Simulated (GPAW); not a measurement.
## HfC: convergence and level of theory in optics

Aim: to see which settings the spectrum of HfC depends on, and what each costs. The cell comes from an older database entry, whose edges can differ from later determinations, mostly by under a per cent.

Calculated with GPAW 26.7.0; DFT, PBE, plane-wave PAW (GPAW data sets), scalar-relativistic, RPA, optical limit.

The database entry behind the starting cell differs from later determinations by our own check (about 0.2 % long), so it need not match the best structure at ambient conditions.

## Step 1: The starting structure

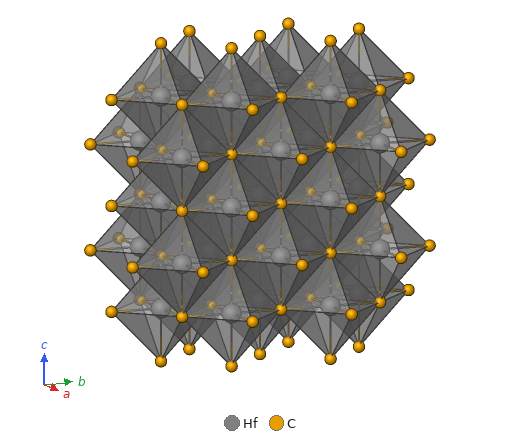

Start, viewed slightly off an axis; hafnium grey, carbon orange. 1×2×2 cells are drawn. This picture shows the conventional cell, with its axes. Some periodic images of atoms are drawn too.

## Step 2: Ground state

The self-consistent density comes first; it also tells whether there is a gap, which decides the occupations and the need for a Drude term.

This step: DFT, PBE, plane-wave PAW (GPAW data sets), scalar-relativistic, ground state (GPAW 26.7.0).

File gs.py:

```python
from ase import Atoms
from ase.dft.bandgap import bandgap
from gpaw import GPAW, PW, FermiDirac

atoms = Atoms(['Hf', 'C'],
              cell=[[0.000000000000, 2.325000000000, 2.325000000000],
                    [2.325000000000, 0.000000000000, 2.325000000000],
                    [2.325000000000, 2.325000000000, 0.000000000000]],
              scaled_positions=[[0.500000000000, 0.500000000000, 0.500000000000],
                                [0.000000000000, 0.000000000000, 0.000000000000]],
              pbc=[True, True, True])
atoms.calc = GPAW(mode=PW(500), xc='PBE', kpts={'size': (8, 8, 8), 'gamma': True},
                  occupations=FermiDirac(0.05), maxiter=150, txt='gs.txt')
print('energy (eV)', atoms.get_potential_energy())
print('Fermi level (eV)', atoms.calc.get_fermi_level())
print('valence electrons', atoms.calc.get_number_of_electrons())
print('gap (eV)', bandgap(atoms.calc, output=None)[0])
print('direct gap (eV)', bandgap(atoms.calc, direct=True, output=None)[0])
atoms.calc.write('gs.gpw')
```

Launch:

```sh
$ OMP_NUM_THREADS=1 python gs.py
```

Numbers of over 12 decimals in the logs are rounded to 6 here.

What it wrote:

```text
__  _  _
 | _ |_)|_||  |
 |__||  | ||/\| - 26.7.0

Versions:
  Python: 3.12.14
  ASE:    3.29.0
  Numpy:  2.5.5
  Scipy:  1.18.1
  Libxc:  7.0.0

Input parameters:
  mode=PW(ecut=500.0),
  kpts=MonkhorstPack(size=(8, 8, 8), gamma=True),
  maxiter=150,
  occupations=Occupations(name='fermi-dirac', width=0.05, fixmagmom=False),
  xc=XC(name='PBE')

Diagonalizing LCAO Hamiltonian
Converting LCAO to pw mode

[...]
| band index |      eig [eV] | occ [0-2] |
|          0 |       -49.969 |     2.000 |
|          1 |       -18.619 |     2.000 |
|          2 |       -18.619 |     2.000 |
[...]
|         12 |        14.376 |     0.000 |
|         13 |        17.842 |     0.000 |

No gap
No difference between direct/indirect transitions

--- standard output ---
energy (eV) -18.568191
Fermi level (eV) 10.917257
valence electrons 16.0
gap (eV) 0.0
direct gap (eV) 0.0
[key lines of the parts left out:]
Converged in 9 steps
Free energy:     -18.569420
dipole moment: (-9.240204, -9.240204, -9.240204)  # |e|*Ang
```

Elapsed: 6.3 s, on 1 thread of Arm Neoverse V2, shared host; peak memory 0.13 GiB.

Read-outs, printed or worked out from the files:

| Property | Result |
| --- | --- |
| energy | -18.57 eV |
| Fermi energy | 10.92 eV |
| electrons | 16 |

There are states at the Fermi level within the smearing, so the occupations stay smeared and the carriers get a Drude term.

## Step 3: Bands for the response

The response needs many more empty bands than the density does.

This step: DFT, PBE, plane-wave PAW (GPAW data sets), scalar-relativistic, bands at fixed density (GPAW 26.7.0).

File nscf.py:

```python
from ase.dft.bandgap import bandgap
from gpaw import GPAW, FermiDirac

calc = GPAW('gs.gpw').fixed_density(kpts={'size': (13, 13, 13), 'gamma': True}, nbands=29, convergence={'bands': 23},
                                    occupations=FermiDirac(0.05), txt='nscf.txt')
print('gap (eV)', bandgap(calc, output=None)[0])
print('direct gap (eV)', bandgap(calc, direct=True, output=None)[0])
print('top band over the Fermi level (eV)', min(calc.get_eigenvalues(kpt=k)[22] for k in range(len(calc.get_ibz_k_points()))) - calc.get_fermi_level())
calc.write('full.gpw', mode='all')
```

Launch:

```sh
$ OMP_NUM_THREADS=1 python nscf.py
```

What it wrote:

```text
Diagonalizing LCAO Hamiltonian
Converting LCAO to pw mode
convergence criteria:
- Maximum integral of absolute [eigenst]ate change: 4e-08 eV^2 / valence electron
maximum number of iterations: 150

SCF iterations
|iter     |      energy | eigst |  dens |
|iter:   1||             | +2.80 |       |
|iter:   2||             | +0.65 |       |
|iter:   3||             | -1.29 |       |
|iter:   4||             | -3.27 |       |
|iter:   5||             | -5.09 |       |
|iter:   6||             | -7.01 |       |
|iter:   7||             | -7.93c|       |
SCF steps: 7
  __  _  _
 | _ |_)|_||  |
 |__||  | ||/\| - 26.7.0

Versions:
  Python: 3.12.14
  ASE:    3.29.0
  Numpy:  2.5.5
  Scipy:  1.18.1
  Libxc:  7.0.0

Input parameters:
  mode=PW(ecut=500.0),
  convergence={'bands': 23},
  gpts=array([18, 18, 18]),
  kpts=MonkhorstPack(size=(13, 13, 13), gamma=True),
  maxiter=150,
  nbands=29,
  occupations=Occupations(name='fermi-dirac', width=0.05, fixmagmom=False),
  parallel={},
  xc=XC(name='PBE')

--- standard output ---
gap (eV) 0.0
direct gap (eV) 0.0
top band over the Fermi level (eV) 28.374640
```

Wall time 22 s (1 thread); peak memory 0.18 GiB.

## Step 4: Dielectric function, RPA

Transitions between filled and empty bands, summed over the zone, give the optical response, so mesh, band count and broadening shape it.

The induced potential is part of this response.

This step: DFT, PBE, plane-wave PAW (GPAW data sets), scalar-relativistic, RPA, optical limit (GPAW 26.7.0).

File df.py:

```python
from gpaw.response.df import DielectricFunction

df = DielectricFunction('full.gpw', frequencies={'type': 'nonlinear', 'domega0': 0.03, 'omega2': 8},
                        ecut=60,
                        eta=0.2,
                        nbands=23,
                        rate=0.1,
                        txt='df.txt')
for direction in ['x']:
    df.get_dielectric_function(xc='RPA', direction=direction, filename=f'df_{direction}.csv')
```

Launch:

```sh
$ OMP_NUM_THREADS=1 python df.py
```

What it wrote:

```text
Using integrator: PointIntegrator
NonLinearFrequencyDescriptor(from 0.000 to 93.938 eV, 535 points)
Nonperiodic BCs:  [False False False]
Using integrator: PointIntegrator
NonLinearFrequencyDescriptor(from 0.000 to 93.938 eV, 535 points)
Nonperiodic BCs:  [False False False]
Using integrator: PointIntegrator

Calculating chi0 body with:
    Ground state adapter containing:
    Number of spins: 1
    Number of kpoints: 2197
    Number of irreducible kpoints: 84
    Number of completely occupied states: 5
    Number of partially occupied states: 9

[...]
Integral kind: spectral function wings

Calculating drude chi0 with:
    Number of frequency points:535
    Plasma frequency decay rate: 0.1 eV

    Ground state adapter containing:
    Number of spins: 1
    Number of kpoints: 2197
    Number of irreducible kpoints: 84
    Number of completely occupied states: 5
    Number of partially occupied states: 9

Symmetries of q_c:
    Direct symmetries (Uq -> q): 48
    Indirect symmetries (TUq -> q): 0
In total 48 allowed symmetries.

84 groups of equivalent kpoints. 96.176604% reduction.

Integral kind: intraband
Plasma frequency:
[[2.18+0.j 0.  -0.j 0.  -0.j]
 [0.  -0.j 2.18+0.j 0.  +0.j]
 [0.  -0.j 0.  +0.j 2.18+0.j]]
```

The job ended after 7 s (1 thread; peak memory 0.24 GiB).

Sum at mesh points, not converged in k. Table of Im ε, E ∥ x by photon energy; read off at these points:

```tsv
photon energy (eV)	Im ε, E ∥ x
2	11.8
4	6.84
6	7.54
8	5.84
10	5.03
12	2.78
14	1.27
16	1.10
18	1.12
20	0.496
```

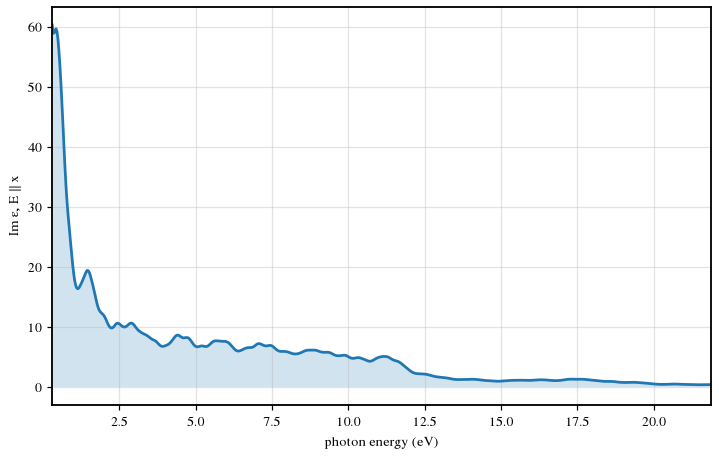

Im ε, E ∥ x, plotted against photon energy.

## Step 5: ALDA kernel

ALDA on top of RPA lets exchange and correlation respond too.

This step: DFT, PBE, plane-wave PAW (GPAW data sets), scalar-relativistic, linear-response TDDFT with the ALDA kernel, optical limit (GPAW 26.7.0).

Changes to df.py since step 4:

```diff
@@ -9,2 +9,2 @@
 for direction in ['x']:
-    df.get_dielectric_function(xc='RPA', direction=direction, filename=f'df_{direction}.csv')
+    df.get_dielectric_function(xc='ALDA', direction=direction, filename=f'df_{direction}.csv')
```

Launch:

```sh
$ OMP_NUM_THREADS=1 python df.py
```

What it wrote:

```text
Using integrator: PointIntegrator
NonLinearFrequencyDescriptor(from 0.000 to 93.938 eV, 535 points)
Nonperiodic BCs:  [False False False]
Using integrator: PointIntegrator
NonLinearFrequencyDescriptor(from 0.000 to 93.938 eV, 535 points)
Nonperiodic BCs:  [False False False]
Using integrator: PointIntegrator

Calculating chi0 body with:
    Ground state adapter containing:
    Number of spins: 1
    Number of kpoints: 2197
    Number of irreducible kpoints: 84
    Number of completely occupied states: 5
    Number of partially occupied states: 9

[...]
Integral kind: spectral function wings

Calculating drude chi0 with:
    Number of frequency points:535
    Plasma frequency decay rate: 0.1 eV

    Ground state adapter containing:
    Number of spins: 1
    Number of kpoints: 2197
    Number of irreducible kpoints: 84
    Number of completely occupied states: 5
    Number of partially occupied states: 9

Symmetries of q_c:
    Direct symmetries (Uq -> q): 48
    Indirect symmetries (TUq -> q): 0
In total 48 allowed symmetries.

84 groups of equivalent kpoints. 96.176604% reduction.

Integral kind: intraband
Plasma frequency:
[[2.18+0.j 0.  -0.j 0.  -0.j]
 [0.  -0.j 2.18+0.j 0.  +0.j]
 [0.  -0.j 0.  +0.j 2.18+0.j]]
```

Run time: 7.4 s. Hardware: 1 thread; peak memory 0.43 GiB.

The runs together. The Im ε by photon energy; read off at these points:

```tsv
photon energy (eV)	base run	ALDA kernel
2	11.8	11.8
4	6.84	6.84
6	7.54	7.55
8	5.84	5.87
10	5.03	4.98
12	2.78	2.78
14	1.27	1.32
16	1.10	1.11
18	1.12	1.09
20	0.496	0.477
```

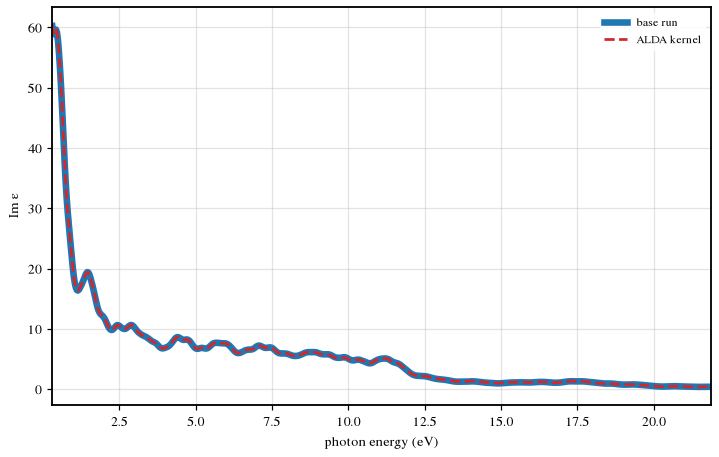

Im ε against photon energy.

## Step 6: Summary of results

What this shows: The carriers' damping of 0.1 eV is typed, not computed; it shapes the response at the lowest energies. Spin-orbit coupling is left out although heavy atoms are present. In this version of GPAW the matrix elements of the optical limit are incomplete, which can lower ε − 1 by up to a tenth where first-row anions or d states rule, and shift it by more in d metals. GPAW's carrier term has the form −ωp²/(ω + i·rate)², which damps like twice the rate and fails at low energy, so the curves leave the lowest energies out. In the base run the sum runs over mesh points 0.18 Å⁻¹ apart with no interpolation, so peaks are partly noise of the mesh, and the Drude plasma energy, a sum over the Fermi surface, isn't converged.

[Machine, clock and banner lines and Python warnings are left out of the logs.]

[Logs are printed without paths, hosts, clocks, repeated set-up lines and the standing remarks that a program may print on its own settings, such as how far it seeks lower states.]

[Hosts, paths, dates, database ids (printed as entryN), source tags and the programs' standing remarks are cut or masked in the printed files.]
